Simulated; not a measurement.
# The cluster Te₂Pb+ (doublet): a spread of methods and bases

How do the results and run time of the cluster Te₂Pb+ (doublet) respond when the settings are drawn wide?

Program: an electronic-structure code, Gaussian basis. Level of theory: the settings change from run to run. These are calculated values, not measurements.

1 further run of the same task is left out (set aside as unsound or not needed). Runs told in other sessions of the task aren't counted.

**1. The geometry**

The geometry comes from an earlier relaxation with PBE0-D4/def2-SVP; it is a stationary point. Pb, Te take a core potential in def2 sets; no spin-orbit term is included.

3 atoms, charge 1, spin multiplicity 2.

Atoms are counted from 1 here; the program's logs count them from 0.

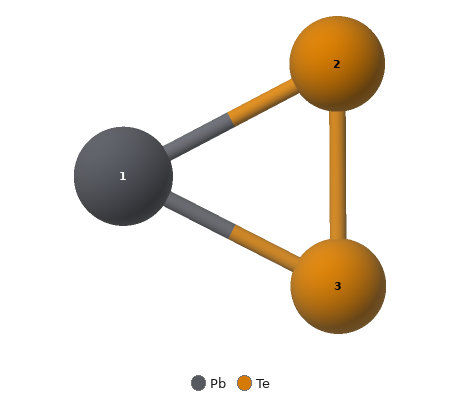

The structure; lead dark grey, tellurium orange; atoms are numbered from 1 in the order of the file.

As a file:

```xyz
3
charge 1, multiplicity 2
Pb   -0.35068   -1.69195    0.04664
Te    1.24952    0.60206   -0.79390
Te   -0.89884    1.08987    0.74726
```

**2. rPW86-PBE/def2-TZVP**

This run has coordinates scaled by 1.25, density fitting with def2-universal-jkfit, D3(BJ) dispersion, the search for lower states set to off.

Input file in.yaml:

```yaml
crystal:
  periodic: [false, false, false]
  atoms:
    - {symbol: Pb, position_ang: [-0.438350, -2.114937, 0.058305]}
    - {symbol: Te, position_ang: [1.561901, 0.752582, -0.992371]}
    - {symbol: Te, position_ang: [-1.123552, 1.362343, 0.934079]}
basis:
  gaussian: {orbitals: def2-TZVP, fitting: {mean_field: def2-universal-jkfit}}
total_charge: 1
magnetization: {spin_polarized: true, initial_magnetization: 1}
hamiltonian: {xc: {name: rPW86-PBE}, dispersion: d3bj}
scf: {lower_state_search: off}
output: {forces: true}
```

Launch:

```sh
$ dft run in.yaml --threads 4 --pin off --events-out ev --progress --plain --max-ram 3916MiB
```

What it wrote:

```text
Functional definition: rPW86-PBE
  name "rPW86-PBE"
  cite "Murray, Lee & Langreth, J. Chem. Theory Comput. 5, 2754 (2009) doi:10.1021/ct900365q"
  cite "Perdew, Burke & Ernzerhof, Phys. Rev. Lett. 77, 3865 (1996) doi:10.1103/PhysRevLett.77.3865"
  parent pbe
  exchange = rpw86_x
  correlation = pbe_c
these checks for a lower state are left out or cut short: stability, starts, cluster_reference, orbital_swaps, neighbouring_geometries, increment
687 factors; integrals over basis functions are off by at most 5.0e-1 eV
mean field evaluation 1: about -19842.4385 eV, gradient 2.4e1 eV
mean field evaluation 2: about -19743.8368 eV, gradient 8.7e1 eV
mean field evaluation 4: about -19823.8525 eV, gradient 4.8e1 eV
mean field evaluation 8: about -19847.4436 eV, gradient 1.4e1 eV
mean field evaluation 16: about -19848.1514 eV, gradient 1.9e-6 eV
mean field -19848.15140926 eV, -729.4061107301 hartree, gradient 1.9e-6 eV, S^2 0.781502; 0 other end points of the search recorded, 0 dependent functions left out
the calculation of the forces begins
reference -19848.15150962 eV, -729.4061144181 hartree; 35, 34 occupied and 115, 116 virtual orbitals, 687 factors
Total energy: -19848.29270209 eV, -729.4113031458 hartree
Atom 0 at    -0.438350    -2.114937     0.058305 Å, force     0.442168     2.133237    -0.058822 eV/Å
Atom 1 at     1.561901     0.752582    -0.992371 Å, force    -2.130740    -0.633040     1.399328 eV/Å
Atom 2 at    -1.123552     1.362343     0.934079 Å, force     1.688572    -1.500197    -1.340506 eV/Å
Dipole moment:    -0.174114    -0.840035     0.023160 e Å
Checks for a lower state left out: stability, starts, cluster_reference, orbital_swaps, neighbouring_geometries, increment
```

Run time: 4 s. Hardware: 4 threads of Arm Neoverse V2, shared host.

Largest force 2.627 eV/Å, ⟨S²⟩ 0.782.

**3. RPA/def2-TZVPP**

Set apart from the defaults: restricted open-shell orbitals, correlated electrons set to outside_noble_gas, the search for lower states set to off.

Input file in.yaml:

```yaml
crystal:
  periodic: [false, false, false]
  atoms:
    - {symbol: Pb, position_ang: [-0.350680, -1.691950, 0.046644]}
    - {symbol: Te, position_ang: [1.249521, 0.602065, -0.793897]}
    - {symbol: Te, position_ang: [-0.898841, 1.089875, 0.747263]}
basis:
  gaussian: {orbitals: def2-TZVPP}
total_charge: 1
magnetization: {spin_polarized: false, initial_magnetization: 1}
hamiltonian: {xc: {name: HF}}
correlation: {method: rpa, electrons: outside_noble_gas}
scf: {lower_state_search: off}
```

Launched as before.

What it wrote:

```text
Functional definition: HF
  name "HF"
  cite "Fock, Z. Phys. 61, 126 (1930) doi:10.1007/BF01340294"
  parent pbe
  exchange = exact_x
  correlation = 0
these checks for a lower state are left out or cut short: stability, starts, cluster_reference, orbital_swaps, neighbouring_geometries, increment
1451 factors; integrals over basis functions are off by at most 4.3e-4 eV
mean field evaluation 1: about -19746.1457 eV, gradient 1.8e1 eV
mean field evaluation 2: about -19746.1589 eV, gradient 1.8e1 eV
mean field evaluation 4: about -19747.3190 eV, gradient 2.0e0 eV
mean field evaluation 8: about -19747.3421 eV, gradient 9.1e-4 eV
mean field evaluation 16: about -19747.3421 eV, gradient 2.1e-3 eV
mean field evaluation 32: about -19747.3480 eV, gradient 2.6e-6 eV
mean field -19747.34799226 eV, -725.7016534823 hartree, gradient 2.6e-6 eV, S^2 0.750000; 0 other end points of the search recorded, 0 dependent functions left out
27 core orbitals not correlated: weight in the atoms' cores, before any rotation towards them, 0.997 or more for the frozen orbitals, at most 0.005 for the correlated occupied ones
reference -19747.34799226 eV, -725.7016534823 hartree; 8, 7 occupied and 115, 116 virtual orbitals, 1451 factors
Total energy: -19756.95667648 eV, -726.0547661145 hartree
Checks for a lower state left out: stability, starts, cluster_reference, orbital_swaps, neighbouring_geometries, increment
```

Wall time 3.5 s (4 threads of Arm Neoverse V2, shared host).

**4. HSE06/def2-mTZVPP**

This run has atoms shaken by 0.08 Å, finite nuclei.

Input file in.yaml:

```yaml
crystal:
  periodic: [false, false, false]
  atoms:
    - {symbol: Pb, position_ang: [-0.312715, -1.738627, -0.065256]}
    - {symbol: Te, position_ang: [1.365454, 0.672966, -0.732329]}
    - {symbol: Te, position_ang: [-0.999603, 0.890354, 0.784004]}
basis:
  gaussian: {orbitals: def2-mTZVPP, nuclear_model: gaussian}
total_charge: 1
magnetization: {spin_polarized: true, initial_magnetization: 1}
hamiltonian: {xc: {name: HSE06}}
```

Launched as before.

What it wrote:

```text
Functional definition: HSE06
  name "HSE06"
  cite "Heyd, Scuseria & Ernzerhof, J. Chem. Phys. 118, 8207 (2003) doi:10.1063/1.1564060"
  cite "Krukau, Vydrov, Izmaylov & Scuseria, J. Chem. Phys. 125, 224106 (2006) doi:10.1063/1.2404663"
  cite "Heyd & Scuseria, J. Chem. Phys. 120, 7274 (2004) doi:10.1063/1.1668634"
  cite "Ernzerhof & Perdew, J. Chem. Phys. 109, 3313 (1998) doi:10.1063/1.476928"
  cite "Perdew, Burke & Ernzerhof, Phys. Rev. Lett. 77, 3865 (1996) doi:10.1103/PhysRevLett.77.3865"
  parent pbe
  parameter a = 0.25
  parameter omega = 0.11/bohr
  # The whole range is PBE's own exchange, as in plane waves. The composition of these papers is wPBEh.
  exchange = pbe_x - a*pbe_x_sr(omega) + a*exact_x_sr(omega)
  correlation = pbe_c
1249 factors; integrals over basis functions are off by at most 1.7e-4 eV
70 factors; integrals over basis functions are off by at most 9.1e-7 eV
mean field evaluation 1: about -19828.8985 eV, gradient 1.7e1 eV
mean field evaluation 2: about -19817.6055 eV, gradient 4.1e1 eV
mean field evaluation 4: about -19830.9963 eV, gradient 4.4e0 eV
mean field evaluation 8: about -19831.2064 eV, gradient 4.0e-1 eV
mean field evaluation 16: about -19831.2080 eV, gradient 4.1e-4 eV
mean field -19831.20804475 eV, -728.7834535691 hartree, gradient 6.1e-5 eV, S^2 0.768033; 0 other end points of the search recorded, 0 dependent functions left out
reference -19831.20808299 eV, -728.7834549744 hartree; 35, 34 occupied and 73, 74 virtual orbitals, 1249 factors
Total energy: -19831.20808299 eV, -728.7834549744 hartree
```

It took 2.9 s on 4 threads of Arm Neoverse V2, shared host.

⟨S²⟩ 0.768.

**5. r2SCANh/def2-TZVP**

Set apart from the defaults: D3(BJ) with three-body dispersion, the search for lower states set to full.

Input file in.yaml:

```yaml
crystal:
  periodic: [false, false, false]
  atoms:
    - {symbol: Pb, position_ang: [-0.350680, -1.691950, 0.046644]}
    - {symbol: Te, position_ang: [1.249521, 0.602065, -0.793897]}
    - {symbol: Te, position_ang: [-0.898841, 1.089875, 0.747263]}
basis:
  gaussian: {orbitals: def2-TZVP}
total_charge: 1
magnetization: {spin_polarized: true, initial_magnetization: 1}
hamiltonian: {xc: {name: r2SCANh}, dispersion: d3bjatm}
scf: {lower_state_search: full}
output: {forces: true}
```

The command is unchanged.

What it wrote:

```text
Functional definition: r2SCANh
  name "r2SCANh"
  cite "Bursch, Neugebauer, Ehlert & Grimme, J. Chem. Phys. 156, 134105 (2022) doi:10.1063/5.0086040"
  cite "Furness, Kaplan, Ning, Perdew & Sun, J. Phys. Chem. Lett. 11, 8208 (2020) doi:10.1021/acs.jpclett.0c02405"
  cite "Furness, Kaplan, Ning, Perdew & Sun, J. Phys. Chem. Lett. 11, 9248 (2020) doi:10.1021/acs.jpclett.0c03077"
  parent r2scan
  parameter a = 0.1
  parameter k0 = 0.174
  parameter k1 = 0.065
  parameter a1 = 4.9479
  exchange = (1 - a)*r2scan_x(k0 = k0, k1 = k1, a1 = a1) + a*exact_x
  correlation = r2scan_c
1160 factors; their error is unknown
mean field evaluation 1: about -19834.9279 eV, gradient 2.4e1 eV
mean field evaluation 2: about -19821.5462 eV, gradient 5.4e1 eV
mean field evaluation 4: about -19837.8284 eV, gradient 3.8e0 eV
mean field evaluation 8: about -19837.9127 eV, gradient 9.4e-2 eV
mean field evaluation 16: about -19837.8910 eV, gradient 5.8e-4 eV
mean field evaluation 32: about -19832.3957 eV, gradient 1.8e1 eV
mean field evaluation 64: about -19837.8925 eV, gradient 9.1e-1 eV
mean field evaluation 96: about -19837.8910 eV, gradient 3.1e-3 eV
mean field evaluation 128: about -19810.3499 eV, gradient 6.6e1 eV
mean field evaluation 160: about -19837.9085 eV, gradient 5.4e-2 eV
mean field evaluation 192: about -19837.8910 eV, gradient 4.5e-3 eV
mean field -19837.89104474 eV, -729.0290492886 hartree, gradient 1.9e-5 eV, S^2 0.770810; 7 other end points of the search recorded, 0 dependent functions left out
the calculation of the forces begins
reference -19837.89106042 eV, -729.0290498650 hartree; 35, 34 occupied and 115, 116 virtual orbitals, 1160 factors
Total energy: -19837.93409097 eV, -729.0306312085 hartree
Atom 0 at    -0.350680    -1.691950     0.046644 Å, force     0.053051     0.256295    -0.007017 eV/Å
Atom 1 at     1.249521     0.602065    -0.793897 Å, force    -0.240048    -0.079582     0.156691 eV/Å
Atom 2 at    -0.898841     1.089875     0.747263 Å, force     0.186997    -0.176713    -0.149675 eV/Å
Dipole moment:    -0.089412    -0.431386     0.011893 e Å
```

It took 32 s on 4 threads of Arm Neoverse V2, shared host; peak memory 0.75 GiB.

Largest force 0.298 eV/Å, ⟨S²⟩ 0.771.

**6. The runs in one table**

| level | charge | multiplicity | geometry | functions | energy (eV) | time |
| --- | --- | --- | --- | --- | --- | --- |
| rPW86-PBE/def2-TZVP | 1 | 2 | scaled | 150 | -19848.293 | 4 s |
| RPA/def2-TZVPP | 1 | 2 | relaxed | 150 | -19756.957 | 3.5 s |
| HSE06/def2-mTZVPP | 1 | 2 | shaken | 108 | -19831.208 | 2.9 s |
| r2SCANh/def2-TZVP | 1 | 2 | relaxed | 150 | -19837.934 | 32 s |

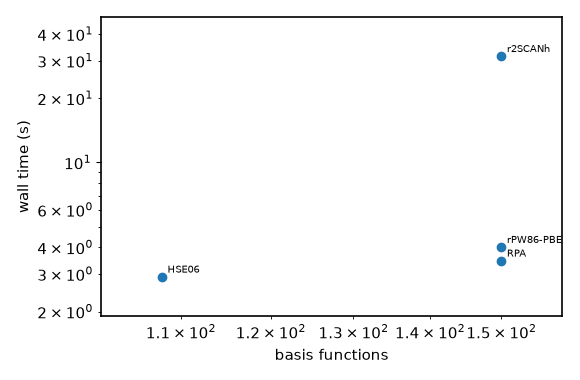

Wall time against the number of basis functions (shared host).

**7. Outcome**

| quantity | value |
| --- | --- |
| runs | 4 |
| quickest | HSE06/def2-mTZVPP, 2.9 s |
| slowest | r2SCANh/def2-TZVP, 32 s |
| spread of total energies, same state and geometry | 81.0 eV |

What this shows: r2SCANh/def2-TZVP took 11 times as long as HSE06/def2-mTZVPP. The jobs differ in tasks and options as well as level. The totals spread over 81 eV; they can't be compared across methods or bases. At the PBE0-D4/def2-SVP geometry and in the same state, the sound runs without point charges leave forces up to 0.30 eV/Å (r2SCANh/def2-TZVP), against 2.6 eV/Å where the atoms were moved.
